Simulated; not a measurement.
# Charge state 0 of V_Cd in CdS (P6_3mc), part 2 of 2

Wanted: the geometry of V_Cd at charge 0 in CdS (P6_3mc), and the states that it brings. We take a cell of 72 host atoms with 1 Cd taken out.

Plane-wave PAW DFT, r2SCAN; relaxation and single points of a defect supercell.

So far: Starting point; Relaxation, r2SCAN.

## 3. Single point

Level of this step: plane-wave PAW DFT, r2SCAN; single point of a neutral defect supercell on the structure relaxed with r2SCAN; PAW set soft_1.

The relaxed structure is kept and the sampling changed to a 2×2×2 shifted mesh. This run also reports how far each state near the gap is spread.

The sampling is now a 2×2×2 shifted mesh.

File q0.point/input.yaml:

```yaml
crystal:
  checkpoint: "../q0.relax_smeared.run"
  host: checkpoint
basis:
  ecutwfc: 500
  xc_grid: 2
hamiltonian:
  xc: r2scan
  pseudopotentials: { kind: paw, paw: { folder: soft_1 } }
kpoints:
  mp_grid: { grid: [2, 2, 2], shift: [0.5, 0.5, 0.5] }
scf:
  occupations: { method: fermi_dirac, width: 0.01 }
  max_iter: 80
output:
  forces: true
  eigenvalues: true
  charged_corrections:
    epsilon: [6.29, 6.29, 6.38]
    static_epsilon: [9.82, 9.82, 10.49]
    defect_position: [0.444444, 0.555556, 0.500053]
  eigenstates: { localisation: true }
  populations: true
  band_densities: [{ bands: [v1, v1] }, { bands: [c1, c1] }]
  write_density: true
  write_potential: true
  volumetric_format: npy
checkpoint:
  read: "../q0.relax_smeared.run"
  write: "../q0.point.run"
  compress: false
  write_wavefunctions: false
  write_every: 100000
```

Launch:

```bash
$ dft run input.yaml --threads 6 --pin off --max-ram 37683MiB --backend cuda --events-out ev --progress --plain --runs-dir out
```

Numbers of over 12 decimals in the logs are rounded to 6 here.

Log:

```text
[...]
crystal.checkpoint: the structure is that of <dir>, a `relax` run, at its step 5: its result, under r2scan at a charge of 0 e; 71 atoms read, 0 with a starting moment; crystal.structure_sha256 for this input is
[...]
GPU FFT provider: cuFFT
GPU libraries: cuBLAS 13.8.2, cuFFT 12.4.0, cuSOLVER 12.3.4
Crystal: 71 atoms, lattice volume = 1829.072 Å³
Basis set: ecut = 500 eV, 46549 PW (Γ), exchange–correlation on 192×192×200 points (8 copies of the dense FFT grid, shifted against one another)
Bands: 550, of which v1, the nominal top of the filled ones, is band 458 counted from 1 (457 counted from 0)
Symmetry: 1 space group operations
[...]
k-points: 4 of 8 (time reversal used)
[...]
Stability of the state it starts from, as read at its close in the unpolarized treatment: not read negative (Ritz values of 1 − χ₀K, real part plus size of imaginary part, from 0.99 to 1.2, by its mixing steps under no symmetry)
[...]
GPU buffer pool allocated for 921600 grid points (all kernels)
[...]
SCF iter  18: F=-322051.337837 eV  HF=-322051.337837 eV  |F-HF|=4.83e-8  |Δ(HF+E_count)|=   1.18e-7  Δρ=9.94e-7  dr2=5.70e-8  dr2_τ=2.68e-10  ethr=1.09e-11  ⟨swp⟩=14.8  Hψ=18553  notcnv=0
SCF 1 converged in 18 iterations: F = -322051.337837 eV  dr2 = 5.70e-8
[...]
SCF converged after 18 iterations
Free energy (F): -322051.337837 eV
[...]
Internal energy: -322051.324104 eV  (E = F + TS)
E sigma→0 (E₀):  -322051.330971 eV
Entropy (-TS):   -0.013733 eV (-0.193 meV/atom)
Fermi energy:    6.007201 eV
[...]
--- Forces (eV/Å), atoms counted from 1 ---
  atom   1  Cd     0.02161408     0.00370746     0.00976304
  atom   2  Cd     0.02451982     0.01186917     0.00099279
  [... 3 atoms left out ...]
  atom   6  Cd     0.05645255    -0.03478409     0.05296522
  [... 2 atoms left out ...]
  atom   9  Cd    -0.00980780     0.03004868     0.01116625
  [... 1 atom left out ...]
  atom  11  S     -0.01690853     0.01575085    -0.02494871
  [... 1 atom left out ...]
  atom  13  Cd     0.00362251     0.05570001     0.02283658
  [... 21 atoms left out ...]
  atom  35  S     -0.00359071     0.00593599     0.01208012
  [... 1 atom left out ...]
  atom  37  Cd    -0.11412049     0.06516723     0.00376627
  [... 1 atom left out ...]
  atom  39  S      0.05996235    -0.05122482     0.01310594
  atom  40  Cd    -0.04017399     0.01067030     0.03710962
  [... 1 atom left out ...]
  atom  42  S     -0.01825122     0.00134431    -0.03385948
  [... 1 atom left out ...]
  atom  44  Cd    -0.06611286    -0.00953113     0.01294228
  [... 27 atoms left out ...]
  max |Σ_I F_I| component: 2.67e-2 eV/Å
--- Band table (eV) ---
[...]
[... further k-points left out ...]
--- Löwdin populations: 71 sites ---
  site symbol       q [e]
     0     Cd     18.7024
     1     Cd     18.7010
  [... 3 atoms left out ...]
     5     Cd     18.7007
  [... 2 atoms left out ...]
     8     Cd     18.7025
  [... 1 atom left out ...]
    10      S      6.9471
  [... 1 atom left out ...]
    12     Cd     18.7034
  [... 21 atoms left out ...]
    34      S      6.9579
  [... 1 atom left out ...]
    36     Cd     18.7034
  [... 1 atom left out ...]
    38      S      6.9649
    39     Cd     18.7019
  [... 1 atom left out ...]
    41      S      6.9456
  [... 1 atom left out ...]
    43     Cd     18.7035
  [... 27 atoms left out ...]
  spilling = 0.007053 (of n_electrons = 916.000000)
--- Band densities, each state counted as filled ---
  window                                       electrons  max residual (eV)  cut levels
  bands: [v1, v1]                               2.000000             4.4e-9           0
  bands: [c1, c1]                               2.000000             8.9e-8           0
```

Run time: 22 s. Hardware: 1 × NVIDIA H100 80GB HBM3 with 6 threads of AMD EPYC 7R13 (Zen 3), shared host; peak memory 4.3 GiB.

In the SCF lines HF is the Harris–Foulkes energy and dr2 the Hartree energy of the density residual, in eV; the loop may stop once dr2 is under the threshold and the program's other checks hold. Hψ counts applications of the Hamiltonian.

Under r2SCAN at a 2×2×2 shifted mesh the largest force component on this structure is 0.11 eV/Å, so it isn't at rest in these settings.

From eigenstates.tsv, first k-point; energies on the run's zero. The participation number counts the atoms that a state is spread over, of 71; bands count from 0.

| spin | band | energy (eV) | occupation | participation | largest share on | share |
| --- | --- | --- | --- | --- | --- | --- |
| both | 453 | 5.655 | 2.00 | 43.3 | S39 | 0.05 |
| both | 454 | 5.701 | 2.00 | 41.4 | S42 | 0.07 |
| both | 455 | 5.750 | 2.00 | 42.0 | S35 | 0.06 |
| both | 456 | 5.797 | 2.00 | 20.3 | S11 | 0.17 |
| both | 457 | 5.968 | 1.96 | 9.1 | S39 | 0.30 |
| both | 458 | 5.998 | 1.42 | 10.6 | S35 | 0.26 |
| both | 459 | 8.790 | 0.00 | 69.9 | Cd48 | 0.02 |
| both | 460 | 9.343 | 0.00 | 58.1 | Cd25 | 0.03 |
| both | 461 | 9.407 | 0.00 | 57.5 | Cd34 | 0.04 |
| both | 462 | 9.620 | 0.00 | 67.2 | Cd1 | 0.02 |
| both | 463 | 9.925 | 0.00 | 61.9 | Cd18 | 0.03 |

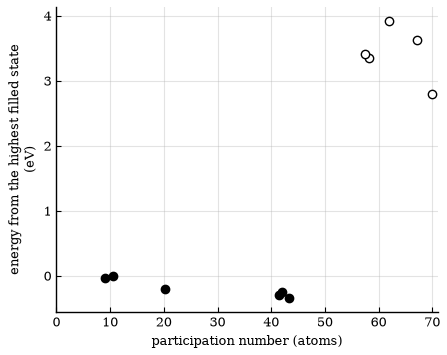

States next to the filling edge at the first k-point: energy against spread. Filled marks are occupied, open marks empty.

Valence electrons by atom (Löwdin), nearest atoms first, with the excess over far atoms of the same element, which can also hold differences between inequivalent host sites (the log counts sites from 0):

| atom | distance from the centre (Å) | electrons | excess |
| --- | --- | --- | --- |
| S39 | 2.41 | 6.965 | -0.134 |
| S11 | 2.44 | 6.947 | -0.152 |
| S42 | 2.45 | 6.946 | -0.154 |
| S35 | 2.50 | 6.958 | -0.141 |
| Cd13 | 4.05 | 18.703 | 0.003 |
| Cd9 | 4.05 | 18.702 | 0.002 |
| Cd40 | 4.05 | 18.702 | 0.001 |
| Cd37 | 4.05 | 18.703 | 0.003 |

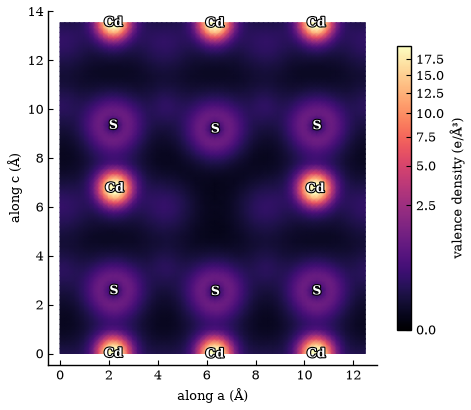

Valence density in the ac plane at fractional y = 0.556, through the centre, with atoms of Cd and S within 0.45 Å of it. It is the smooth field of the valence electrons, not physical close to the nuclei. The colour scale is stretched toward low values.

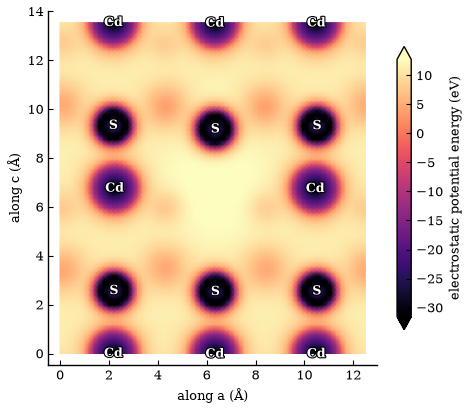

Electrostatic potential energy in the ac plane at fractional y = 0.556, through the centre, with atoms of Cd and S within 0.45 Å of it. With pseudopotentials it is smooth inside the atoms' cores, unlike the true potential.

From the caveats of place-levels on the r2SCAN run of this state at a 2×2×2 shifted mesh, each cut to its opening words:

- charge 0: its displacements don't fall off away from the defect: farther atoms stand 0.016 Å off the host's places

## 4. Results

```
charge                                                                 : 0
total moment                                                           : none, the run has no spin polarisation
energy over the lowest state of this charge, uncorrected               : 0.07 eV
energy gained in the first finished relaxation of this state as set up : 0.80 eV, from the randomly displaced start
largest displacement from the ideal sites                              : 0.14 Å
atoms nearest to the centre                                            : S 2.41, S 2.44, S 2.45, S 2.50, Cd 4.05, Cd 4.05, Cd 4.05, Cd 4.05, Cd 4.06, Cd 4.10, Cd 4.10, Cd 4.10, Cd 4.10, Cd 4.10 Å
states at the filling edge                                             : filled in part
```

In words: At charge 0 the cell relaxes by 0.80 eV from its start (a figure that depends in part on that start) in its first finished relaxation; after the last one (r2SCAN) atoms stand up to 0.14 Å from the ideal sites. place-levels (r2SCAN) holds charge 0 at 2 μB (lowest) and 0 μB (0.07 eV over the lowest), and puts (+1/0) at 0.00 eV (with band filling) and (0/−1) at 0.19 eV above the valence top, with a gap of 1.63 eV. Another run of this charge, with another spin or start, lies 0.07 eV lower under r2SCAN at a 2×2×2 shifted mesh, a margin that sampling or further relaxation can turn. The energy fell by 0.805 eV from the randomly displaced start; against the sites as typed, S39 ends farthest off, by 0.14 Å, once the mean shift is taken out. Under r2SCAN at a 2×2×2 shifted mesh, some levels at the filling edge are filled in part, under a smearing of 0.01 eV. Fixed occupations did not converge here, and a width of 0.01 eV did. Limits: r2SCAN makes the gap too small and tends to spread out bound carriers; spin–orbit coupling, which can matter with heavy atoms, is left out; force components of up to 0.11 eV/Å remain in a run at the final settings.

[Logs are printed without paths, hosts, clocks, repeated set-up lines and the standing remarks that a program may print on its own settings, such as how far it seeks lower states.]

[Hosts, paths, dates, database ids (printed as entryN), source tags and the programs' standing remarks are cut or masked in the printed files.]

[A defect's name tells the site on which it was built; relaxed atoms can leave that site.]

[For some hosts the program warned that the k-mesh of the response run may be too coarse for force constants and the static dielectric constant; such warnings are not shown here.]
